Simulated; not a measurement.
# P3C2: a trial structure relaxed, part 3 of 3

Where does this trial cell of P3C2 go when cell and atoms are let free?

DFT PBE, scalar-relativistic, plane waves, PAW. The steps go on from the part before.

**5. Spin check on a coarse mesh**

input.yaml

```yaml
crystal:
  lattice:
    - [1.4457033635, 0.8346772261, 8.6413178989]
    - [-1.4457033635, 0.8346772261, 8.6413178989]
    - [0.0, -1.6693544521, 8.6413178989]
  atoms:
    - { symbol: P, position: [0.7865781663, 0.7865781663, 0.7865781663] }
    - { symbol: P, position: [0.2134218337, 0.2134218337, 0.2134218337] }
    - { symbol: P, position: [0.0, 0.0, 0.0] }
    - { symbol: C, position: [0.5722688265, 0.5722688265, 0.5722688265], spin: 1.0 }
    - { symbol: C, position: [0.4277311735, 0.4277311735, 0.4277311735], spin: 1.0 }
basis:
  ecutwfc: 420
kpoints:
  mp_grid: { grid: [6, 6, 6] }
hamiltonian:
  xc: pbe
scf:
  occupations: { method: gaussian, width: 0.1 }
  lower_state_search: "off"
output:
  forces: true
  stress: true
  eigenvalues: true
  populations: true
magnetization:
  spin_polarized: true
```

Started as:

```bash
$ dft run input.yaml --threads 1 --pin off --max-ram 2560MiB --backend cpu --events-out ev --progress --plain --runs-dir out
```

What it wrote, cut to the lines that bear on the results:

```text
[...]
SCF converged after 20 iterations
Magnetization: -0.0000 μB (11.5000 up, 11.5000 down)
Absolute magnetization: 0.0000 μB (∫|ρ↑−ρ↓|, with the PAW one-centre terms)
Spin contamination: 0.0000 ħ² per cell (⟨S²⟩ above its minimum at these occupations)
[...]
  k-point 0 ↑: bands = ["-8.7757", "-8.0488", "-2.9725", "1.0425", "2.8852", "6.7106", "6.7106", "6.7993", "6.7993", "9.0438", "9.4156", "13.5431", "13.5431", "13.7266", "14.2264", "14.2264", "14.8398", "14.9721"]
[...]
--- Löwdin populations: 5 sites ---
  site symbol       q [e]    m [muB]
     0      P      4.1256    -0.0000
     1      P      4.1256    -0.0000
     2      P      4.8526    -0.0000
     3      C      4.7714     0.0000
     4      C      4.7714     0.0000
  spilling = 0.015362 (of n_electrons = 23.000000)
```

Wall time 25 s (1 thread of Intel Xeon at 2.50GHz (Skylake/Cascade Lake), shared host); peak memory 0.37 GiB.

Site by site:

```tsv
atom	Löwdin electrons
P1	4.13
P2	4.13
P3	4.85
C4	4.77
C5	4.77
```

The Löwdin counts miss 0.35 of the 23 electrons, which the atomic orbitals do not span, so they are no charges.

The same cell is solved with trial moments on C. The largest site moment that stays is 0.00 μB and the cell's total 0.00 μB. The workflow keeps spin only above 0.25 μB on a site, so the next run goes without spin.

**6. Final relaxation**

The end of the coarse run is made exact in the group found at a tolerance of 0.06 Å and reduced to its primitive cell.

input.yaml

```yaml
crystal:
  lattice:
    - [1.4457033635, 0.8346772261, 8.6413178989]
    - [-1.4457033635, 0.8346772261, 8.6413178989]
    - [0.0, -1.6693544521, 8.6413178989]
  atoms:
    - { symbol: P, position: [0.7865781663, 0.7865781663, 0.7865781663] }
    - { symbol: P, position: [0.2134218337, 0.2134218337, 0.2134218337] }
    - { symbol: P, position: [0.0, 0.0, 0.0] }
    - { symbol: C, position: [0.5722688265, 0.5722688265, 0.5722688265] }
    - { symbol: C, position: [0.4277311735, 0.4277311735, 0.4277311735] }
basis:
  ecutwfc: 420
kpoints:
  mp_grid: { grid: [18, 18, 18] }
hamiltonian:
  xc: pbe
scf:
  occupations: { method: gaussian, width: 0.1 }
output:
  forces: true
  stress: true
  eigenvalues: true
relax:
  adjacent_minimum: "off"
  f_tol: 0.01
  max_steps: 80
  cell: { stress_tol: 0.05 }
```

Started as:

```bash
$ dft run input.yaml --threads 1 --pin off --max-ram 2560MiB --backend cpu --events-out ev --progress --plain --runs-dir out
```

What it wrote:

```text
Warning: RAYON_NUM_THREADS=1 ignored (pool sized by the plan → 1); use --threads N
basis.fft_grid_basis auto: the FFT boxes are laid along the combinations [[1, 0, -1], [0, 1, -1], [0, 0, 1]] of the cell's own vectors, 2.891, 2.891 and 8.801 Å long. The dense box has 20×20×60 points. Along the cell's own vectors, as sized, it would have 60×60×60, 9.00 times as many. Of the 12 symmetry operations that the crystal satisfies within crystal.symmetry.tolerance (time reversal apart; of a slab, those that keep its plane) the dense box along the cell's own vectors carries 12, and the one as laid loses 8 of those. basis.fft_grid_basis: typed keeps the cell's own vectors: state it where this run's energies or levels are differenced outside the engine with another run's, or held beside a run that keeps those vectors.
Engine: dft, x86_64-unknown-linux-gnu
Pseudopotentials: kind: paw
Pseudopotential: P, paw, valence charge 5, recommended cutoff 420 eV (normal), P.paw
Pseudopotential: C, paw, valence charge 4, recommended cutoff 420 eV (normal), C.paw
Functional definition: PBE
  parameter kappa = 0.804
  parameter beta = 0.06672455060314922
  exchange = pbe_x(kappa = kappa, mu = beta*pi^2/3)
  correlation = pbe_c(beta = beta)
Crystal: 5 atoms, lattice volume = 62.565 Å³
Basis set: ecut = 420 eV, 1223 PW (Γ), FFT grids on a1−a3, a2−a3, a3, exchange–correlation on 40×40×120 points (8 copies of the dense FFT grid, shifted against one another)
Bands: 17, of which v1, the nominal top of the filled ones, is band 12 counted from 1 (11 counted from 0)
Symmetry: 12 space group operations
Space group: R-3m (ITA 166), of the structure as read, at distance tolerance 4.0e-5 Å
k-points: 580 of 5832
Non-local potential: P, projectors of the file, l = 0: 2, l = 1: 2, l = 2: 2
Non-local potential: C, projectors of the file, l = 0: 2, l = 1: 2, l = 2: 1
PAW form: soft (Blöchl's): semilocal exchange-correlation on the pseudo side does not see the compensation charge
PAW one-centre angular grid: P, 110 points (default); XC on 64 Gauss nodes
PAW one-centre angular grid: C, 110 points (default); XC on 64 Gauss nodes
Initial density: superposition of atomic densities (neutral atoms: chi_scale 0, normalization atom), corrected by the library's trained network
Initial wavefunctions: pseudopotential atomic-orbital guess
Functional: x = pbe(κ = 0.804, μ = 0.2195149727645171), c = pbe(β = 0.06672455060314922)
SCF iter   1: F=—  HF=-2764.599047 eV  |F-HF|=—  |Δ(HF+E_count)|=         —  Δρ=6.86e-3  dr2=1.36e-1  ethr=1.77e-3  ⟨swp⟩=6.7  Hψ=64190  notcnv=0
preconditioner: auto → none  [metal: Δε(μ)=0.002 eV  Ē_g=10.460 eV  σ=0.100 eV  W_gap=0.01  n_scr=6 (ndim 8)  ℏωp=22.5 eV  f_vac=0.000  D(μ)=1.42/eV (n_scr^D=4)  sad-step TF]
SCF iter   2: F=—  HF=-2764.593201 eV  |F-HF|=—  |Δ(HF+E_count)|=   5.85e-3  Δρ=4.92e-3  dr2=1.04e-1  ethr=5.91e-4  ⟨swp⟩=1.3  Hψ=14730  notcnv=0  defer=28
SCF iter   3: F=—  HF=-2764.587661 eV  |F-HF|=—  |Δ(HF+E_count)|=   5.54e-3  Δρ=2.80e-3  dr2=3.16e-2  ethr=4.53e-4  ⟨swp⟩=2.4  Hψ=12309  notcnv=0  defer=28
SCF iter   4: F=—  HF=-2764.584291 eV  |F-HF|=—  |Δ(HF+E_count)|=   3.37e-3  Δρ=7.67e-4  dr2=1.02e-3  ethr=1.37e-4  ⟨swp⟩=2.1  Hψ=13329  notcnv=0  defer=37
SCF iter   5: F=—  HF=-2764.584241 eV  |F-HF|=—  |Δ(HF+E_count)|=   5.02e-5  Δρ=2.83e-4  dr2=9.51e-5  ethr=4.43e-6  ⟨swp⟩=2.2  Hψ=12575  notcnv=0  defer=37
SCF iter   6: F=—  HF=-2764.584264 eV  |F-HF|=—  |Δ(HF+E_count)|=   2.28e-5  Δρ=8.75e-5  dr2=1.41e-5  ethr=4.13e-7  ⟨swp⟩=1.4  Hψ=10766  notcnv=0  defer=79
SCF iter   7: F=—  HF=-2764.584264 eV  |F-HF|=—  |Δ(HF+E_count)|=   5.99e-7  Δρ=1.60e-5  dr2=5.78e-7  ethr=6.13e-8  ⟨swp⟩=1.9  Hψ=12414  notcnv=0  defer=79
SCF iter   8: F=-2764.584264 eV  HF=-2764.584264 eV  |F-HF|=6.03e-9  |Δ(HF+E_count)|=   5.74e-9  Δρ=1.93e-6  dr2=7.21e-9  ethr=4.35e-10  ⟨swp⟩=9.6  Hψ=51286  notcnv=0
SCF 1 converged in 8 iterations: F = -2764.584264 eV  dr2 = 7.21e-9
relax step   1: F+E_penalty+E_count = -2764.58426432 eV  Δ(F+E_penalty+E_count) = +0.000e0 eV  max|allowed force component| = 7.302e-2 eV/Å  Δτ_max = 0.0000 Å  P = -0.747 GPa  Ω = 62.565 Å³  (8 SCF iters, dr2 threshold 1.00e-7 eV, accepted)
Crystal: 5 atoms, lattice volume = 64.522 Å³
Basis set: ecut = 420 eV, 1255 PW (Γ), FFT grids on a1−a3, a2−a3, a3, exchange–correlation on 40×40×120 points (8 copies of the dense FFT grid, shifted against one another)
Initial density: handed on by an earlier stage of this run
Initial wavefunctions: those handed on with the density
iter 1 solved again at ethr=2.93e-4 eV; its pass at ethr=3.10e-3 eV (dr2=6.74e-2 eV) is discarded
SCF iter   1: F=—  HF=-2764.602091 eV  |F-HF|=—  |Δ(HF+E_count)|=         —  Δρ=9.35e-3  dr2=6.27e-2  ethr=2.93e-4  ⟨swp⟩=1.7  Hψ=77073  notcnv=0
preconditioner: auto → none  [metal: Δε(μ)=0.005 eV  Ē_g=10.406 eV  σ=0.100 eV  W_gap=0.03  n_scr=6 (ndim 8)  ℏωp=22.2 eV  f_vac=0.000  D(μ)=1.54/eV (n_scr^D=4)]
SCF iter   2: F=—  HF=-2764.592537 eV  |F-HF|=—  |Δ(HF+E_count)|=   9.55e-3  Δρ=3.29e-3  dr2=4.00e-3  ethr=2.73e-4  ⟨swp⟩=2.4  Hψ=15283  notcnv=0
SCF iter   3: F=—  HF=-2764.593145 eV  |F-HF|=—  |Δ(HF+E_count)|=   6.08e-4  Δρ=9.56e-4  dr2=2.27e-4  ethr=1.74e-5  ⟨swp⟩=2.0  Hψ=14929  notcnv=0
SCF iter   4: F=—  HF=-2764.593267 eV  |F-HF|=—  |Δ(HF+E_count)|=   1.22e-4  Δρ=1.12e-4  dr2=6.54e-5  ethr=9.88e-7  ⟨swp⟩=2.3  Hψ=16509  notcnv=0
SCF iter   5: F=—  HF=-2764.593262 eV  |F-HF|=—  |Δ(HF+E_count)|=   4.76e-6  Δρ=5.18e-5  dr2=1.38e-5  ethr=2.85e-7  ⟨swp⟩=2.3  Hψ=13104  notcnv=0
SCF iter   6: F=—  HF=-2764.593262 eV  |F-HF|=—  |Δ(HF+E_count)|=   8.09e-7  Δρ=1.72e-5  dr2=1.52e-6  ethr=5.99e-8  ⟨swp⟩=1.1  Hψ=9940  notcnv=0
SCF iter   7: F=-2764.593261 eV  HF=-2764.593262 eV  |F-HF|=3.38e-8  |Δ(HF+E_count)|=   1.02e-7  Δρ=3.94e-6  dr2=4.12e-8  ethr=2.17e-9  ⟨swp⟩=6.6  Hψ=47062  notcnv=0
SCF 2 converged in 7 iterations: F = -2764.593261 eV  dr2 = 4.12e-8
relax step   2: F+E_penalty+E_count = -2764.59326148 eV  Δ(F+E_penalty+E_count) = -8.997e-3 eV  max|allowed force component| = 4.457e-1 eV/Å  Δτ_max = 0.0653 Å  P = -0.878 GPa  Ω = 64.522 Å³  energy of the carried Pulay correction = -2.170e-3 eV  (7 SCF iters, dr2 threshold 5.00e-7 eV, accepted)
Crystal: 5 atoms, lattice volume = 64.098 Å³
Basis set: ecut = 420 eV, 1253 PW (Γ), FFT grids on a1−a3, a2−a3, a3, exchange–correlation on 40×40×120 points (8 copies of the dense FFT grid, shifted against one another)
iter 1 solved again at ethr=2.06e-5 eV; its pass at ethr=3.10e-3 eV (dr2=4.73e-3 eV) is discarded
SCF iter   1: F=—  HF=-2764.603254 eV  |F-HF|=—  |Δ(HF+E_count)|=         —  Δρ=3.34e-3  dr2=4.74e-3  ethr=2.06e-5  ⟨swp⟩=1.9  Hψ=73653  notcnv=0
preconditioner: auto → none  [metal: Δε(μ)=0.005 eV  Ē_g=10.420 eV  σ=0.100 eV  W_gap=0.03  n_scr=6 (ndim 8)  ℏωp=22.2 eV  f_vac=0.000  D(μ)=1.53/eV (n_scr^D=4)]
SCF iter   2: F=—  HF=-2764.602260 eV  |F-HF|=—  |Δ(HF+E_count)|=   9.94e-4  Δρ=1.33e-3  dr2=7.30e-4  ethr=2.06e-5  ⟨swp⟩=2.4  Hψ=14840  notcnv=0
SCF iter   3: F=—  HF=-2764.602347 eV  |F-HF|=—  |Δ(HF+E_count)|=   8.70e-5  Δρ=6.01e-4  dr2=9.42e-4  ethr=3.18e-6  ⟨swp⟩=2.1  Hψ=13814  notcnv=0
SCF iter   4: F=—  HF=-2764.602283 eV  |F-HF|=—  |Δ(HF+E_count)|=   6.43e-5  Δρ=2.59e-4  dr2=1.73e-5  ethr=3.18e-6  ⟨swp⟩=1.5  Hψ=11124  notcnv=0
SCF iter   5: F=—  HF=-2764.602282 eV  |F-HF|=—  |Δ(HF+E_count)|=   1.04e-6  Δρ=1.86e-5  dr2=3.53e-7  ethr=7.54e-8  ⟨swp⟩=2.5  Hψ=15348  notcnv=0
SCF iter   6: F=-2764.602282 eV  HF=-2764.602282 eV  |F-HF|=1.10e-8  |Δ(HF+E_count)|=   2.76e-9  Δρ=4.33e-6  dr2=1.47e-8  ethr=1.53e-9  ⟨swp⟩=4.8  Hψ=53310  notcnv=0
SCF 3 converged in 6 iterations: F = -2764.602282 eV  dr2 = 1.47e-8
relax step   3: F+E_penalty+E_count = -2764.60228179 eV  Δ(F+E_penalty+E_count) = -9.020e-3 eV  max|allowed force component| = 2.570e-1 eV/Å  Δτ_max = 0.0234 Å  P = -0.862 GPa  Ω = 64.098 Å³  energy of the carried Pulay correction = -1.706e-3 eV  (6 SCF iters, dr2 threshold 5.00e-7 eV, accepted)
[... 10 lines left out ...]
relax step   4: F+E_penalty+E_count = -2764.60580663 eV  Δ(F+E_penalty+E_count) = -3.525e-3 eV  max|allowed force component| = 6.245e-2 eV/Å  Δτ_max = 0.0262 Å  P = -0.680 GPa  Ω = 64.904 Å³  energy of the carried Pulay correction = -2.586e-3 eV  (6 SCF iters, dr2 threshold 5.00e-7 eV, accepted)
[... 10 lines left out ...]
relax step   5: F+E_penalty+E_count = -2764.60749620 eV  Δ(F+E_penalty+E_count) = -1.690e-3 eV  max|allowed force component| = 2.312e-3 eV/Å  Δτ_max = 0.0159 Å  P = +0.010 GPa  Ω = 64.488 Å³  energy of the carried Pulay correction = -2.134e-3 eV  (6 SCF iters, dr2 threshold 5.00e-7 eV, accepted)
[... 13 lines left out ...]
relax step   6: F+E_penalty+E_count = -2764.61103416 eV  Δ(F+E_penalty+E_count) = -3.538e-3 eV  max|allowed force component| = 2.672e-3 eV/Å  Δτ_max = 0.0000 Å  P = +0.085 GPa  Ω = 64.488 Å³  stress off target by 1.54e-1 GPa  SCF on the basis re-selected at this cell (its energy is not comparable with the rows above)  (7 SCF iters)
[... 11 lines left out ...]
relax step   7: F+E_penalty+E_count = -2764.61093287 eV  Δ(F+E_penalty+E_count) = +1.013e-4 eV  max|allowed force component| = 2.189e-3 eV/Å  Δτ_max = 0.0046 Å  P = +0.023 GPa  Ω = 64.660 Å³  energy of the carried Pulay correction = -1.965e-4 eV  (6 SCF iters, dr2 threshold 5.97e-8 eV, accepted)
iter 1 solved again at ethr=3.30e-6 eV; its pass at ethr=3.10e-3 eV (dr2=7.60e-4 eV) is discarded
SCF iter   1: F=—  HF=-2764.611154 eV  |F-HF|=—  |Δ(HF+E_count)|=         —  Δρ=1.08e-5  dr2=2.80e-8  ethr=3.30e-6  ⟨swp⟩=3.2  Hψ=87940  notcnv=0
eigensolver tolerance schedule: the retry pair's looser diagonalisation over-reported the residual by 27115.17 of it (diagonalisation noise at an unbounded share of the residual, at the tolerance the schedule requests for it); recorded, not acted on — ethr = c·dr2/N_el stays at c = 1.0e-1
preconditioner: auto → none  [metal: Δε(μ)=0.008 eV  Ē_g=10.460 eV  σ=0.100 eV  W_gap=0.04  n_scr=6 (ndim 8)  ℏωp=22.1 eV  f_vac=0.000  D(μ)=1.57/eV (n_scr^D=6)]
SCF iter   2: F=—  HF=-2764.611141 eV  |F-HF|=—  |Δ(HF+E_count)|=   1.30e-5  Δρ=5.66e-6  dr2=4.66e-9  ethr=1.22e-10  ⟨swp⟩=3.7  Hψ=23564  notcnv=0
SCF iter   3: F=—  HF=-2764.611141 eV  |F-HF|=—  |Δ(HF+E_count)|=   1.57e-8  Δρ=2.72e-6  dr2=2.38e-9  ethr=2.02e-11  ⟨swp⟩=2.2  Hψ=14222  notcnv=0
SCF iter   4: F=—  HF=-2764.611141 eV  |F-HF|=—  |Δ(HF+E_count)|=   4.57e-9  Δρ=7.82e-7  dr2=1.84e-9  ethr=1.03e-11  ⟨swp⟩=2.2  Hψ=14319  notcnv=0
SCF iter   5: F=—  HF=-2764.611141 eV  |F-HF|=—  |Δ(HF+E_count)|=  6.28e-11  Δρ=3.64e-7  dr2=4.47e-10  ethr=8.01e-12  ⟨swp⟩=1.2  Hψ=9989  notcnv=0
SCF iter   6: F=-2764.611141 eV  HF=-2764.611141 eV  |F-HF|=2.68e-11  |Δ(HF+E_count)|=  1.05e-11  Δρ=8.85e-8  dr2=3.07e-11  ethr=1.00e-12  ⟨swp⟩=5.7  Hψ=49735  notcnv=0
SCF 8 converged in 6 iterations: F = -2764.611141 eV  dr2 = 3.07e-11
relax step   8: F+E_penalty+E_count = -2764.61114083 eV  Δ(F+E_penalty+E_count) = -2.080e-4 eV  max|allowed force component| = 2.113e-3 eV/Å  Δτ_max = 0.0000 Å  P = +0.024 GPa  Ω = 64.660 Å³  stress off target by 2.64e-2 GPa  SCF on the basis re-selected at this cell (its energy is not comparable with the rows above)  (6 SCF iters)
basis re-selected at this cell: Δ(F+E_penalty+E_count) = -2.080e-4 eV, ΔP = +0.002 GPa vs the last step (what re-selecting the basis moved, of the pressure what is left beyond the Pulay correction that the steps carried, after the strain that the cell walked since its last selection, with what the two solves' SCF thresholds leave and, on support functions, any second-order correction that the steps lacked; it is no measure of the basis error at this ecutwfc). This SCF's stress stands 2.64e-2 GPa from its target on what of the cell is left free (relax.cell.stress_tol is 5.00e-2 GPa) and its largest allowed force component is 2.11e-3 eV/Å (relax.f_tol is 1.00e-2 eV/Å): within both
SCF converged after 6 iterations
Free energy (F): -2764.611141 eV
Harris-Foulkes:  -2764.611141 eV  (|F-HF|=2.68e-11)
Internal energy: -2764.603302 eV  (E = F + TS)
E sigma→0 (E₀):  -2764.607222 eV
Entropy (-TS):   -0.007838 eV (-1.568 meV/atom)
Fermi energy:    9.093608 eV
--- Per-component energies (eV) ---
  E_band       = 39.399652
  E_kinetic    = 390.526640
  E_local      = -467.000740  (includes V_loc(G=0)·N_el)
  E_nonlocal   = 154.189772
  E_hartree    = 148.812236
  E_xc         = -280.308928
  E_vxc        = -301.213744  (∫ρ·V_xc dr)
  E_paw        = -1905.410723  (= ΣΔE_a)
  E_vpaw       = -34.726840  (= ΣTr[D̂ρ^β])
  E_aug_tail   = 0.000025  (compensation charges beyond the density's cutoff)
  E_ewald      = -805.411585
  E_smearing   = -0.007838  (= −TS)
  E_closure    = -0.000000  (closes the sum)
  Σ components = -2764.611141   (vs F -2764.611141, Δ=0.00e0)
--- Forces (eV/Å), atoms counted from 1 ---
  atom   1  P      0.00000000     0.00000000     0.00078805
  atom   2  P      0.00000000    -0.00000000    -0.00078805
  atom   3  P      0.00000000     0.00000000     0.00000000
  atom   4  C     -0.00000000     0.00000000     0.00211253
  atom   5  C     -0.00000000    -0.00000000    -0.00211253
  max |Σ_I F_I| component: 2.78e-17 eV/Å
--- Stress (GPa, compression-positive) ---
        0.023087      -0.000000      -0.000000
       -0.000000       0.023087       0.000000
       -0.000000       0.000000       0.026375
  P = ⅓ Tr σ = 0.0242 GPa (0.242 kbar)
--- Band table (eV; the first three rows and the last of 580) ---
  k-point 0: bands = ["-9.3242", "-8.6874", "-3.3620", "0.4869", "2.5301", "6.1393", "6.1393", "6.2168", "6.2168", "7.9215", "8.7416", "13.1180", "13.1859", "13.1859", "13.8956", "13.8956", "14.4455"]
  k-point 1: bands = ["-9.2612", "-8.6264", "-3.2959", "0.5445", "2.5955", "5.7780", "5.8896", "6.0240", "6.1196", "7.9536", "8.8283", "12.7224", "13.3580", "13.5182", "13.6410", "13.9519", "14.1602"]
  k-point 2: bands = ["-9.0726", "-8.4438", "-3.0981", "0.7154", "2.7910", "4.8716", "5.0400", "5.7246", "5.8546", "8.0442", "9.0156", "12.1268", "12.6671", "13.4925", "13.6695", "13.9123", "14.0756"]
  k-point 579: bands = ["-9.3143", "-8.7034", "-3.2742", "-0.0328", "3.7916", "5.7598", "6.1389", "6.1389", "6.2173", "6.2173", "10.6575", "12.7012", "13.1495", "13.1495", "14.0716", "14.0716", "14.2971"]
--- Relaxed structure (6 steps of the walk, 6 accepted, 2 SCFs on fresh bases) ---
  F+E_penalty+E_count = -2764.61114083 eV   max|allowed force component| = 2.113e-3 eV/Å   (the final SCF, on the basis selected at the relaxed cell)
  cell:  # Å, volume = 64.6599 Å³
    - [1.440089251161699, 0.8314359168326532, 9.000482848513121]
    - [-1.440089251161699, 0.8314359168326532, 9.000482848513121]
    - [1.9576373301092773e-32, -1.66287183361323, 9.000482848517933]
  atoms:
    - { symbol: P, position: [0.7871005190295567, 0.7871005190295567, 0.7871005190295565] }
    - { symbol: P, position: [0.21289948097044353, 0.21289948097044353, 0.2128994809704435] }
    - { symbol: P, position: [-1.2044853548421854e-19, -1.2044853548426038e-19, -1.2044853548765834e-19] }
    - { symbol: C, position: [0.5700472916380761, 0.5700472916380761, 0.5700472916380759] }
    - { symbol: C, position: [0.4299527083619241, 0.4299527083619241, 0.42995270836192406] }
```

Wall time 13 min (1 thread of Intel Xeon at 2.50GHz (Skylake/Cascade Lake), shared host); peak memory 0.81 GiB.

Step by step:

| step | energy from step 1 (eV/cell) | largest force component (eV/Å) | pressure (GPa) | volume (Å³) |
| --- | --- | --- | --- | --- |
| 1 | 0.0000 | 0.0730 | -0.75 | 62.56 |
| 2 | -0.0090 | 0.4457 | -0.88 | 64.52 |
| 3 | -0.0180 | 0.2570 | -0.86 | 64.10 |
| 4 | -0.0215 | 0.0624 | -0.68 | 64.90 |
| 5 | -0.0232 | 0.0023 | 0.01 | 64.49 |
| 6 | -0.0268 | 0.0027 | 0.09 | 64.49 |
| 7 | -0.0267 | 0.0022 | 0.02 | 64.66 |
| 8 | -0.0269 | 0.0021 | 0.02 | 64.66 |

Step 1 is the start. Steps 6, 8 each repeat the geometry before them on a plane-wave basis chosen anew, so the energy can jump there without any move.

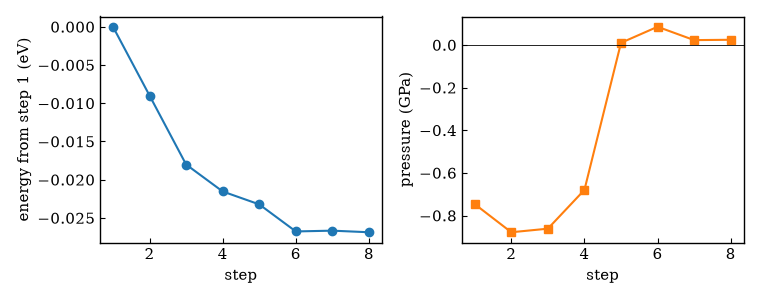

Energy and pressure along the relaxation.

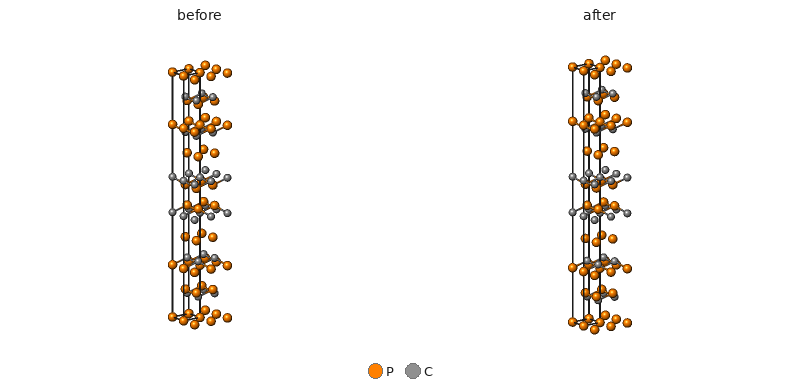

Before and after, at one scale.

Lengths and angles in the start's conventional setting:

|  | before | after | change |
| --- | --- | --- | --- |
| a (Å) | 2.891 | 2.880 | -0.4 % |
| b (Å) | 2.891 | 2.880 | -0.4 % |
| c (Å) | 25.924 | 27.001 | +4.2 % |
| volume (Å³/atom) | 12.51 | 12.93 | +3.3 % |
| shortest distance (Å) | 1.796 | 1.783 | -0.7 % |
| space group (0.01 Å) | R-3m | R-3m | same |

The run keeps the 12 symmetry operations of the start, so it could not have lowered the symmetry.

**7. Results**

This closing draws on all 3 parts. Changes of volume or cell count from the first structure of part 1.

```
                              quantity                                                                        value
symmetry at the end (tolerance 0.05 Å)                                                   space group R-3m (No. 166)
                     conventional cell  a = 2.880 Å, b = 2.880 Å, c = 27.001 Å, α = 90.00°, β = 90.00°, γ = 120.00°
                                volume                                                                12.93 Å³/atom
     energy over the elements, black P                                                                +0.86 eV/atom
                       gap on the mesh                                                                 none (metal)
```

What this shows: The space group R-3m (No. 166) is kept, and the volume per atom shrinks by 12.8 % from the first guess. With a positive formation energy it can't be a ground state. No finished test with a distortion of lower symmetry is shown, so the end may be a saddle point. Other magnetic orders were not searched.
